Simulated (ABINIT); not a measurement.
# Phonons q calculation, with input and output: MoS$_{2}$ (part 1 of 3)

MoS$_{2}$ (R-3m, 3 atoms in the cell), computed with Kohn-Sham DFT of a periodic cell, LDA, HGH LDA, no spin polarisation (ABINIT 10.8.3).

The structure derives from an entry of the Crystallography Open Database.

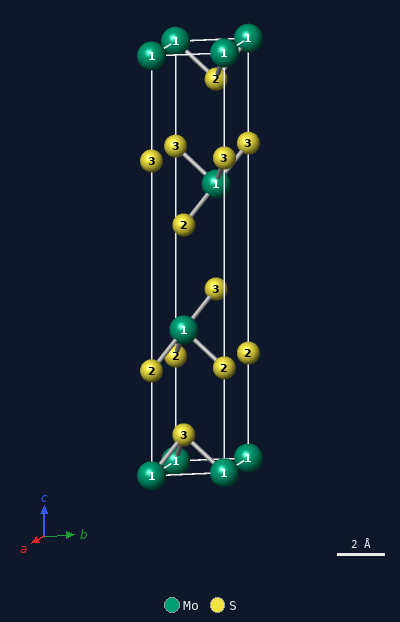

**Figure 1.** The input geometry (ball-and-stick view of the cell 3 times as large as that of the calculation, set on its symmetry axes, seen slightly off an axis; atoms are numbered from 1 in the order of the input). An atom can appear more than once, as a periodic image. Near neighbours in the periodic cell (some may lie outside the picture): Mo has 6 S at 2.39 Å; S has 3 Mo at 2.39 Å.

## The input
```
# Datasets
ndtset 3

# Pseudopotentials
pp_dirpath "./"
pseudos "Mo.hgh, S.hgh"

# Structure
acell 3*1.0
rprim
     2.9961607706     1.7298342274    11.5556689531
    -2.9961607706     1.7298342274    11.5556689531
     0.0000000000    -3.4596684549    11.5556689531
ntypat 2
znucl 42 16
natom 3
typat 1 2 2
xred
            0.0            0.0            0.0
            1/4            1/4            1/4
            3/4            3/4            3/4

# Plane-wave basis
ecut 32.0

# k points
ngkpt 8 8 8
nshiftk 1
shiftk 0.0 0.0 0.0

# Exchange and correlation
ixc 7

# Bands and occupations
nband 17
occopt 3
tsmear 0.00183747

# SCF cycle
nstep 80

# Output
prteig 0
prtebands 0
prtwf 0
prtden 0
prtpot 0

# Dataset 1: ground state
kptopt1 1
tolvrs1 1.0e-15
prtwf1 1
tolwfr1 1.0e-14
nbdbuf1 4
nline1 6

# Dataset 2: atomic displacements at q = 0.5 0.0 0.0
rfphon2 1
rfatpol2 1 3
rfdir2 1 1 1
getwfk2 1
kptopt2 3
nqpt2 1
qpt2 1/2 0.0 0.0
tolvrs2 1.0e-8

# Dataset 3: atomic displacements at q = 0.5 0.5 0.5
rfphon3 1
rfatpol3 1 3
rfdir3 1 1 1
getwfk3 1
kptopt3 3
nqpt3 1
qpt3 1/2 1/2 1/2
tolvrs3 1.0e-8
```

Machine: 4 threads of AMD EPYC (Zen 5), 32 GiB of memory available, shared host.

Run as:
```bash
mpirun --bind-to none -np 4 abinit run.abi > log 2>&1
```

## Output
```
.Version 10.8.3 of ABINIT
 DATASET    1 : space group R-3 m (#166); Bravais hR (rhombohedral)
================================================================================
 Values of the parameters that define the memory need for DATASET  1.
     intxc =       0    ionmov =       0      iscf =       7    lmnmax =       6
     lnmax =       6     mgfft =      64  mpssoang =       3    mqgrid =    3001
     natom =       3  nloc_mem =       1    nspden =       1   nspinor =       1
    nsppol =       1      nsym =      12    n1xccc =       0    ntypat =       2
    occopt =       3   xclevel =       1
       mpw =        3134          nfft =      262144          nkpt =          65
================================================================================
================================================================================

 DATASET    2 : space group R-3 m (#166); Bravais hR (rhombohedral)
================================================================================
 Values of the parameters that define the memory need for DATASET  2 (RF).
     intxc =       0      iscf =       7    lmnmax =       6     lnmax =       6
     mgfft =      64  mpssoang =       3    mqgrid =    3001     natom =       3
  nloc_mem =       1    nspden =       1   nspinor =       1    nsppol =       1
      nsym =      12    n1xccc =       0    ntypat =       2    occopt =       3
   xclevel =       1
      nfft =      262144          nkpt =         512
================================================================================
================================================================================

 DATASET    3 : space group R-3 m (#166); Bravais hR (rhombohedral)
================================================================================
 Values of the parameters that define the memory need for DATASET  3 (RF).
     intxc =       0      iscf =       7    lmnmax =       6     lnmax =       6
     mgfft =      64  mpssoang =       3    mqgrid =    3001     natom =       3
  nloc_mem =       1    nspden =       1   nspinor =       1    nsppol =       1
      nsym =      12    n1xccc =       0    ntypat =       2    occopt =       3
   xclevel =       1
      nfft =      262144          nkpt =         512
================================================================================
================================================================================

--------------------------------------------------------------------------------
------------- Echo of variables that govern the present computation ------------
--------------------------------------------------------------------------------
 -outvars: echo values of preprocessed input variables --------
            acell      1.0000000000E+00  1.0000000000E+00  1.0000000000E+00 Bohr
              amu      9.59400000E+01  3.20660000E+01
             ecut      3.20000000E+01 Hartree
           getwfk1          0
           getwfk2          1
           getwfk3          1
                       outvar_i_n : Printing only first  50 k-points.
              ixc           7
           jdtset        1    2    3
                       outvar_i_n : Printing only first  50 k-points.
           kptopt1          1
           kptopt2          3
           kptopt3          3
         kptrlatt        8    0    0      0    8    0      0    0    8
          kptrlen      4.79385723E+01
            natom           3
            nband1         17
            nband2         17
            nband3         17
           nbdbuf1          4
           nbdbuf2          2
           nbdbuf3          2
           ndtset           3
            ngfft          64      64      64
             nkpt1         65
             nkpt2        512
             nkpt3        512
            nline1          6
            nline2          4
            nline3          4
             nqpt1          0
             nqpt2          1
             nqpt3          1
            nstep          80
             nsym          12
           ntypat           2
                       prtocc : prtvol=0, do not print more k-points.
                       prtocc : prtvol=0, do not print more k-points.
                       prtocc : prtvol=0, do not print more k-points.
           occopt           3
        optdriver1          0
        optdriver2          1
        optdriver3          1
           prtden           0
        prtebands           0
           prteig           0
            prtwf1          1
            prtwf2          0
            prtwf3          0
              qpt1     0.00000000E+00  0.00000000E+00  0.00000000E+00
              qpt2     5.00000000E-01  0.00000000E+00  0.00000000E+00
              qpt3     5.00000000E-01  5.00000000E-01  5.00000000E-01
           rfphon1          0
           rfphon2          1
           rfphon3          1
            rprim      2.9961607706E+00  1.7298342274E+00  1.1555668953E+01
                      -2.9961607706E+00  1.7298342274E+00  1.1555668953E+01
                       0.0000000000E+00 -3.4596684549E+00  1.1555668953E+01
          spgroup         166
           tolvrs1     1.00000000E-15
           tolvrs2     1.00000000E-08
           tolvrs3     1.00000000E-08
           tolwfr1     1.00000000E-14
           tolwfr2     0.00000000E+00
           tolwfr3     0.00000000E+00
           tsmear      1.83747000E-03 Hartree
            typat      1  2  2
                       outvars : Printing only first  50 k-points.
           xangst      0.0000000000E+00  0.0000000000E+00  0.0000000000E+00
                       2.9262457892E-17 -1.3229313857E-11  4.5862474969E+00
                       1.1727538811E-16 -3.9688176574E-11  1.3758742491E+01
            xcart      0.0000000000E+00  0.0000000000E+00  0.0000000000E+00
                       5.5298031187E-17 -2.4999780024E-11  8.6667517148E+00
                       2.2161836484E-16 -7.4999784161E-11  2.6000255144E+01
             xred      0.0000000000E+00  0.0000000000E+00  0.0000000000E+00
                       2.5000000000E-01  2.5000000000E-01  2.5000000000E-01
                       7.5000000000E-01  7.5000000000E-01  7.5000000000E-01
            znucl       42.00000   16.00000

================================================================================

 chkinp: Checking input parameters for consistency, jdtset=   1.

 chkinp: Checking input parameters for consistency, jdtset=   2.

 chkinp: Checking input parameters for consistency, jdtset=   3.

================================================================================
== DATASET  1 ==================================================================

--- !DatasetInfo
iteration_state: {dtset: 1, }
dimensions: {natom: 3, nkpt: 65, mband: 17, nsppol: 1, nspinor: 1, nspden: 1, mpw: 3134, }
cutoff_energies: {ecut:  32.0, pawecutdg:  -1.0, }
electrons: {nelect:   1.80000000E+01, charge:   0.00000000E+00, occopt:   3.00000000E+00, tsmear:   1.83747000E-03, }
meta: {optdriver: 0, ionmov: 0, optcell: 0, iscf: 7, paral_kgb: 0, }
...

 Exchange-correlation functional for the present dataset will be:
  LDA: Perdew-Wang 92 LSD fit to Ceperley-Alder data - ixc=7
  J.P.Perdew and Y.Wang, PRB 45, 13244 (1992)

 Real(R)+Recip(G) space primitive vectors, cartesian coordinates (Bohr,Bohr^-1):
 R(1)=  2.9961608  1.7298342 11.5556690  G(1)=  0.1668802  0.0963483  0.0288459
 R(2)= -2.9961608  1.7298342 11.5556690  G(2)= -0.1668802  0.0963483  0.0288459
 R(3)=  0.0000000 -3.4596685 11.5556690  G(3)=  0.0000000 -0.1926967  0.0288459
 Unit cell volume ucvol=  3.5934859E+02 bohr^3
 Angles (23,13,12)=  2.87642072E+01  2.87642072E+01  2.87642072E+01 degrees

 getcut: wavevector=  0.0000  0.0000  0.0000  ngfft=  64  64  64
         ecut(hartree)=     32.000   => boxcut(ratio)=   2.08357

--- Pseudopotential description ------------------------------------------------
- pspini: atom type   1  psp file is ./Mo.hgh
  42.00000   6.00000     10605                znucl, zion, pspdat
    3    1    2    0      2001   0.00000      pspcod,pspxc,lmax,lloc,mmax,r2well

 pspatm : COMMENT -
  the projectors are not normalized,
  so that the KB energies are not consistent with
  definition in PRB44, 8503 (1991).
  However, this does not influence the results obtained hereafter.

- pspini: atom type   2  psp file is ./S.hgh
  16.00000   6.00000     10605                znucl, zion, pspdat
    3    1    1    0      2001   0.00000      pspcod,pspxc,lmax,lloc,mmax,r2well

 pspatm : COMMENT -
  the projectors are not normalized,
  so that the KB energies are not consistent with
  definition in PRB44, 8503 (1991).
  However, this does not influence the results obtained hereafter.

   1.06980322E+03                                ecore*ucvol(ha*bohr**3)
--------------------------------------------------------------------------------

================================================================================

--- !BeginCycle
iteration_state: {dtset: 1, }
solver: {iscf: 7, nstep: 80, nline: 6, wfoptalg: 0, }
tolerances: {tolwfr: 1.00E-14, tolvrs: 1.00E-15, }
...

     iter   Etot(hartree)      deltaE(h)  residm     vres2
 ETOT  1  -28.445823731246    -2.845E+01 2.459E-02 7.119E+03
 ETOT  2  -28.473679045698    -2.786E-02 1.050E-05 4.203E+03
 ETOT  3  -28.567628104610    -9.395E-02 1.260E-03 1.099E+03
 ETOT  4  -28.590860696546    -2.323E-02 1.091E-04 5.065E+00
 ETOT  5  -28.590884088909    -2.339E-05 6.142E-06 3.103E+00
 ETOT  6  -28.590963848302    -7.976E-05 3.960E-07 4.277E-02
 ETOT  7  -28.590965001221    -1.153E-06 9.797E-09 1.420E-03
 ETOT  8  -28.590965039171    -3.795E-08 1.536E-10 2.860E-05
 ETOT  9  -28.590965040119    -9.481E-10 6.983E-12 5.071E-07
 ETOT 10  -28.590965040139    -1.934E-11 1.241E-13 4.507E-09
 ETOT 11  -28.590965040138     2.736E-13 9.852E-15 6.597E-11
 ETOT 12  -28.590965040138     4.796E-13 9.809E-15 1.045E-12
 ETOT 13  -28.590965040139    -7.780E-13 9.740E-15 1.661E-14
 ETOT 14  -28.590965040138     1.528E-13 9.736E-15 6.001E-17

 At SCF step   14  max residual=  9.74E-15 < tolwfr=  1.00E-14 AND vres2   =  6.00E-17 < tolvrs=  1.00E-15 =>converged.

 Cartesian components of stress tensor (hartree/bohr^3)
  sigma(1 1)= -1.07471193E-05  sigma(3 2)=  2.38697528E-14
  sigma(2 2)= -1.07471192E-05  sigma(3 1)=  0.00000000E+00
  sigma(3 3)= -1.93519266E-04  sigma(2 1)=  0.00000000E+00

--- !ResultsGS
iteration_state: {dtset: 1, }
comment   : Summary of ground state results
lattice_vectors:
- [  2.9961608,   1.7298342,  11.5556690, ]
- [ -2.9961608,   1.7298342,  11.5556690, ]
- [  0.0000000,  -3.4596685,  11.5556690, ]
lattice_lengths: [  12.06245,   12.06245,   12.06245, ]
lattice_angles: [ 28.764,  28.764,  28.764, ] # degrees, (23, 13, 12)
lattice_volume:   3.5934859E+02
convergence: {deltae:  1.528E-13, res2:  6.001E-17, residm:  9.736E-15, diffor: null, }
etotal    :  -2.85909650E+01
entropy   :   0.00000000E+00
fermie    :   1.67521969E-01
cartesian_stress_tensor: # hartree/bohr^3
- [ -1.07471193E-05,   0.00000000E+00,   0.00000000E+00, ]
- [  0.00000000E+00,  -1.07471192E-05,   2.38697528E-14, ]
- [  0.00000000E+00,   2.38697528E-14,  -1.93519266E-04, ]
pressure_GPa:   2.1086E+00
xred      :
- [  0.0000E+00,   0.0000E+00,   0.0000E+00, Mo]
- [  2.5000E-01,   2.5000E-01,   2.5000E-01,  S]
- [  7.5000E-01,   7.5000E-01,   7.5000E-01,  S]
cartesian_forces: # hartree/bohr
- [ -0.00000000E+00,  -0.00000000E+00,  -0.00000000E+00, ]
- [  1.69496901E-17,  -3.25996028E-18,  -1.91509027E-02, ]
- [ -1.69496901E-17,   3.25996028E-18,   1.91509027E-02, ]
force_length_stats: {min:   0.00000000E+00, max:   1.91509027E-02, mean:   1.27672685E-02, }
...

 Integrated electronic density in atomic spheres:
 ------------------------------------------------
 Atom  Sphere_radius  Integrated_density
    1        2.00000          2.93429603
    2        2.00000          3.91404806
    3        2.00000          3.91404806
================================================================================

 ----iterations are completed or convergence reached----

 Mean square residual over all n,k,spin=   79.815E-17; max=  97.360E-16
 reduced coordinates (array xred) for    3 atoms
       0.000000000000      0.000000000000      0.000000000000
       0.250000000000      0.250000000000      0.250000000000
       0.750000000000      0.750000000000      0.750000000000
 rms dE/dt=  1.8069E-01; max dE/dt=  2.2130E-01; dE/dt below (all hartree)
    1       0.000000000000      0.000000000000      0.000000000000
    2       0.221301491732      0.221301491732      0.221301491732
    3      -0.221301491732     -0.221301491732     -0.221301491732

 cartesian coordinates (angstrom) at end:
    1      0.00000000000000     0.00000000000000     0.00000000000000
    2      0.00000000000000    -0.00000000001323     4.58624749692852
    3      0.00000000000000    -0.00000000003969    13.75874249078557

 cartesian forces (hartree/bohr) at end:
    1     -0.00000000000000    -0.00000000000000    -0.00000000000000
    2      0.00000000000000    -0.00000000000000    -0.01915090269809
    3     -0.00000000000000     0.00000000000000     0.01915090269809
 frms,max,avg= 9.0278221E-03 1.9150903E-02   0.000E+00  0.000E+00  0.000E+00 h/b
```

Cost: the ABINIT run behind this needed 31 min (wall time) on 4 MPI ranks of AMD EPYC 9R45 (Zen 5). The machine was shared, so the time is rough.
